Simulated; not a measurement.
**C6H2: harmonic frequencies at the relaxed geometry**

The task is harmonic frequencies at the relaxed geometry, for C6H2.

Computed with the Python package of the program. Level of theory: CAM-B3LYP/def2-SVP.

**Experimental background.**

“The abundances of polyacetylenes towards CRL618”, 2010, arxiv:1012.0010 quotes, for the gas of C6H2: rotational constant 0.044171 cm⁻¹.

How close the calculation comes is told below.

## 1. The structure

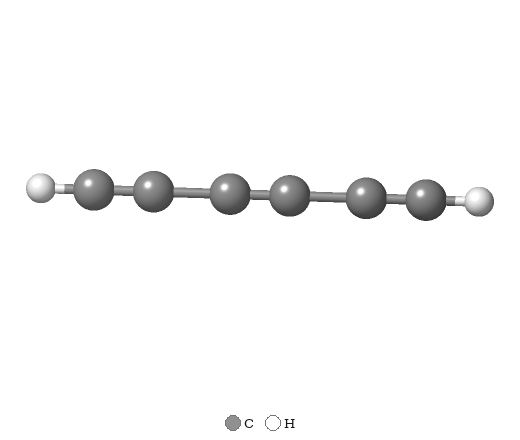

The structure that the script starts from, seen from a chosen angle (carbon grey, hydrogen white).

No structure file is read: the coordinates are typed or built in the script.

## 2. The script

Input file run_freq.py:

```python
"""Vibrations and zero-point energy of C6H2."""

import itertools

import dft as az
from ase.data import atomic_numbers, covalent_radii
import numpy as np

BASIS = "def2-SVP"
FUNCTIONAL = "cam_b3lyp"


def main() -> None:
    mol = (
        az.Crystal.molecule()
        .atom("C", (3.1427, 0.9097, 0.6724))
        .atom("C", (2.0136, 0.5829, 0.4308))
        .atom("C", (0.5646, 0.1634, 0.1208))
        .atom("C", (-0.5646, -0.1634, -0.1208))
        .atom("C", (-2.0136, -0.5829, -0.4308))
        .atom("C", (-3.1427, -0.9097, -0.6724))
        .atom("H", (4.1447, 1.1998, 0.8868))
        .atom("H", (-4.1447, -1.1998, -0.8868))
    )

    calc = mol.calculation().basis(gaussian=BASIS).functional(FUNCTIONAL)
    symbols = [site.symbol for site in mol.cartesian_sites]
    start = np.array([site.position_ang for site in mol.cartesian_sites], dtype=float)
    def progress(event):
        if event["event"] == "relax_step":
            row = event["data"]
            print(f"step {row['step']:3d}  E = {row['lagrangian_ev']:.6f} eV  largest force component {row['allowed_force_max_ev_ang']:.4f} eV/A")


    rep = calc.relax(force_tolerance=0.003, max_steps=100).session().plan().execute(on_event=progress).report
    end = np.array(rep["positions_ang"])

    # pairs closer than 1.2 times the sum of covalent radii, before or after
    radius = [covalent_radii[atomic_numbers[s]] for s in symbols]
    span = lambda where, i, j: np.linalg.norm(where[i] - where[j])
    bonded = [(i, j) for i, j in itertools.combinations(range(len(symbols)), 2) if min(span(start, i, j), span(end, i, j)) < 1.2 * (radius[i] + radius[j])]
    print("pair        before    after (A)")
    for i, j in bonded:
        print(f"{symbols[i]}{i}-{symbols[j]}{j}".ljust(10), f"{span(start, i, j):8.4f} {span(end, i, j):8.4f}")

    # same settings at the minimum
    minimum = az.Crystal.molecule()
    for symbol, place in zip(symbols, end):
        minimum = minimum.atom(symbol, place.tolist())
    vibrating = minimum.calculation().basis(gaussian=BASIS).functional(FUNCTIONAL).phonons(temperatures=(200, 600, 100))
    vib = vibrating.run(threads=1, backend="cpu").report["vibrations"]
    sums = vib["harmonic_sums"]
    modes = [m["omega_inv_cm"] for m in sums["modes_at_gamma"] if m["rigid_motion"] == "no"]
    print("frequencies (1/cm):", " ".join(f"{w:.0f}" for w in modes))
    print("imaginary modes:", sum(w < 0 for w in modes), " zero-point energy:", round(sums["zero_point_energy_ev"], 4), "eV")
    print("T (K)   F_vib (eV)   S_vib (meV/K)   C_vib (meV/K)")
    for row in zip(sums["temperatures_k"], sums["vibrational_free_energy_ev"], vib["entropy_ev_per_k"], vib["heat_capacity_ev_per_k"]):
        print(f"{row[0]:6.1f} {row[1]:11.4f} {1000 * row[2]:13.4f} {1000 * row[3]:15.4f}")


if __name__ == "__main__":
    main()
```

## 3. What the engine is handed

The package turns the script's settings into the engine's input (first run):

```yaml
crystal:
  periodic: [false, false, false]
  atoms:
    - { symbol: C, position_ang: [3.1427, 0.9097, 0.6724] }
    - { symbol: C, position_ang: [2.0136, 0.5829, 0.4308] }
    - { symbol: C, position_ang: [0.5646, 0.1634, 0.1208] }
    - { symbol: C, position_ang: [-0.5646, -0.1634, -0.1208] }
    - { symbol: C, position_ang: [-2.0136, -0.5829, -0.4308] }
    - { symbol: C, position_ang: [-3.1427, -0.9097, -0.6724] }
    - { symbol: H, position_ang: [4.1447, 1.1998, 0.8868] }
    - { symbol: H, position_ang: [-4.1447, -1.1998, -0.8868] }
basis:
  gaussian:
    orbitals: def2-SVP
hamiltonian:
  xc: cam_b3lyp
relax:
  f_tol: 0.003
  max_steps: 100
```

## 4. The run

Launch:

```sh
$ python run_freq.py
```

Log:

```text
step   1  E = -6239.455740 eV  largest force component 5.5145 eV/A
step   2  E = -6240.363843 eV  largest force component 2.2077 eV/A
step   3  E = -6240.440111 eV  largest force component 0.8345 eV/A
step   4  E = -6240.448286 eV  largest force component 0.0670 eV/A
step   5  E = -6240.448306 eV  largest force component 0.0228 eV/A
step   6  E = -6240.448310 eV  largest force component 0.0008 eV/A
pair        before    after (A)
C0-C1        1.2000   1.2111
C0-H6        1.0650   1.0744
C1-C2        1.5400   1.3740
C2-C3        1.2001   1.2166
C3-C4        1.5400   1.3740
C4-C5        1.2000   1.2111
C5-H7        1.0650   1.0744
frequencies (1/cm): 117 117 285 285 504 504 602 602 638 724 724 724 724 1208 2165 2274 2388 3480 3480
imaginary modes: 0  zero-point energy: 1.3357 eV
T (K)   F_vib (eV)   S_vib (meV/K)   C_vib (meV/K)
 200.0      1.3095        0.3337          0.4643
 300.0      1.2644        0.5697          0.7023
 400.0      1.1960        0.7953          0.8630
 500.0      1.1060        1.0005          0.9736
 600.0      0.9966        1.1856          1.0570
```

Run time: 99 s. Hardware: 1 thread of Arm Neoverse V1, shared host; peak memory 0.29 GiB.

## 5. What changed from run to run

The engine's inputs for the other runs:

Run 2, against run 1:

```diff
@@ -4,8 +4,8 @@
-    - { symbol: C, position_ang: [3.1427, 0.9097, 0.6724] }
-    - { symbol: C, position_ang: [2.0136, 0.5829, 0.4308] }
-    - { symbol: C, position_ang: [0.5646, 0.1634, 0.1208] }
-    - { symbol: C, position_ang: [-0.5646, -0.1634, -0.1208] }
-    - { symbol: C, position_ang: [-2.0136, -0.5829, -0.4308] }
-    - { symbol: C, position_ang: [-3.1427, -0.9097, -0.6724] }
-    - { symbol: H, position_ang: [4.1447, 1.1998, 0.8868] }
-    - { symbol: H, position_ang: [-4.1447, -1.1998, -0.8868] }
+    - { symbol: C, position_ang: [3.0046246348481733, 0.8697456805618904, 0.6428614209987135] }
+    - { symbol: C, position_ang: [1.865139124464052, 0.5399106534277437, 0.3990544717788275] }
+    - { symbol: C, position_ang: [0.5723427293370106, 0.16566362535727208, 0.12245717277429871] }
+    - { symbol: C, position_ang: [-0.5723427335661393, -0.16566362659439282, -0.12245717395818166] }
+    - { symbol: C, position_ang: [-1.8651391276376454, -0.5399106543379304, -0.3990544725841154] }
+    - { symbol: C, position_ang: [-3.0046246311218465, -0.8697456794678278, -0.642861420117425] }
+    - { symbol: H, position_ang: [4.015553468238214, 1.1624076328367638, 0.8591570044275316] }
+    - { symbol: H, position_ang: [-4.015553464561818, -1.162407631783519, -0.8591570033196494] }
@@ -17,3 +17,5 @@
-relax:
-  f_tol: 0.003
-  max_steps: 100
+phonons:
+  temperatures:
+    t_min: 200.0
+    t_max: 600.0
+    t_step: 100.0
```

## 6. Run by run

From the records of these 2 runs:

```csv
run,kind of run,energy from run 1 (eV),SCF cycles in all,CPU time (s)
1,relaxation,0.0000,67,27
2,phonons,0.0000,159,71
```

## 7. Path of the relaxation of run 1

The steps of the relaxation:

| step | energy from step 1 (eV) | largest force component (eV/Å) |
| --- | --- | --- |
| 1 | 0.0000 | 5.5145 |
| 2 | -0.9081 | 2.2077 |
| 3 | -0.9844 | 0.8345 |
| 4 | -0.9925 | 0.0670 |
| 5 | -0.9926 | 0.0228 |
| 6 | -0.9926 | 0.0008 |

Step 1 is the start.

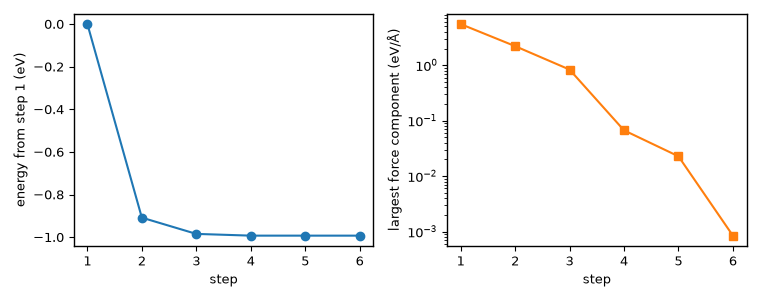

Energy and largest force along the relaxation.

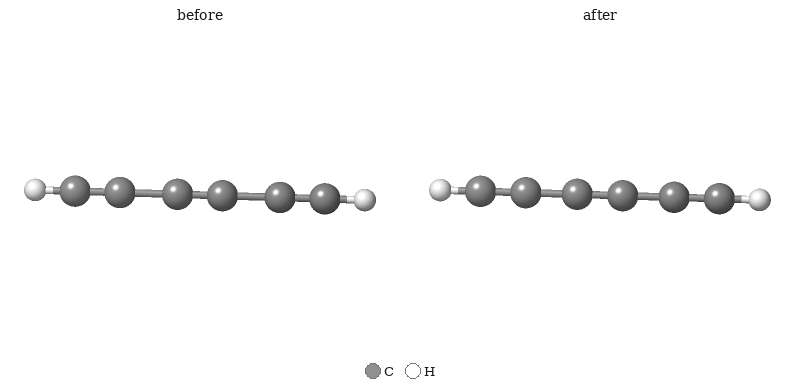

The structure before (left) and after (right) the relaxation, drawn at the same scale.

Before: Bond lengths: C1–C2 1.200 Å, C2–C3 1.540 Å, C3–C4 1.200 Å, C4–C5 1.540 Å, C5–C6 1.200 Å, C1–H7 1.065 Å, C6–H8 1.065 Å. Angles: C1–C2–C3 180.0°, C2–C1–H7 180.0°, C2–C3–C4 180.0°, C3–C4–C5 180.0°, C4–C5–C6 180.0°, C5–C6–H8 180.0°.

After: Bond lengths: C1–C2 1.211 Å, C2–C3 1.374 Å, C3–C4 1.217 Å, C4–C5 1.374 Å, C5–C6 1.211 Å, C1–H7 1.074 Å, C6–H8 1.074 Å. Angles: C1–C2–C3 180.0°, C2–C1–H7 180.0°, C2–C3–C4 180.0°, C3–C4–C5 180.0°, C4–C5–C6 180.0°, C5–C6–H8 180.0°.

## 8. Harmonic frequencies

Frequencies (cm⁻¹; negative: imaginary): 117, 117, 285, 285, 504, 504, 602, 602, 638, 724, 724, 724, 724, 1208, 2165, 2274, 2388, 3480, 3480.

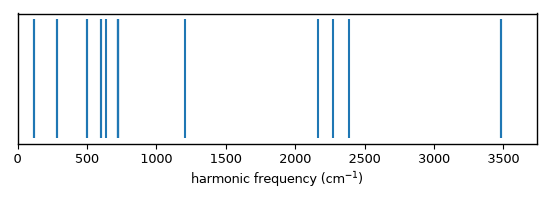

The harmonic frequencies as lines of equal height (no intensities).

## 9. What came out

```
                             quantity        value
                        runs compared            2
     moves of the relaxation of run 1            5
               energy gained in run 1     0.993 eV
last largest force component of run 1  0.0008 eV/Å
                    highest frequency    3480 cm⁻¹
                      imaginary modes            0
                    zero-point energy     1.336 eV
```

The relaxed geometry gives a rotational constant B of 0.043827 cm⁻¹ for the commonest isotopes; measured is 0.044171 cm⁻¹ (quoted in “The abundances of polyacetylenes towards CRL618”, 2010, arxiv:1012.0010), a miss of -0.8 %. Ground-state constants hold zero-point motion. Run 1: After 5 moves the largest shift is 0.158 Å. All frequencies are real, so the geometry is a minimum. The values are harmonic; measured fundamentals also hold anharmonic shifts, mostly downward for stretches. The frequencies are harmonic and unscaled, in a modest basis.
